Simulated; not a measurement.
# The band structure of MoWSe₄

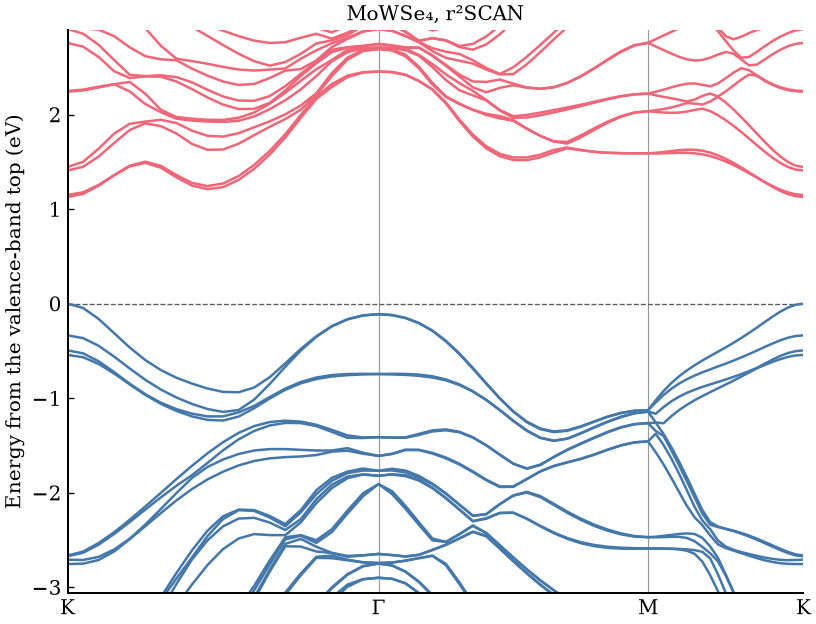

Two layers of MoWSe₄, with a = 3.300 Å in the plane. The plot shows bands taken from an r²SCAN calculation with spin–orbit coupling by the program (a plane-wave cutoff of 500 eV and 12 × 12 × 1 k-points). Zero is the top of the valence band.

Both band edges lie at K on this path. The smallest gap on the path, 1.13 eV, is a vertical one to within 0.01 eV.

Cost of the run (SCF and bands, r2SCAN, spin-orbit, MoWSe4, 6 atoms, k-mesh 12×12×1, cutoff 500 eV): 4.7 min of wall time on 4 threads of Arm Neoverse V2, shared host.
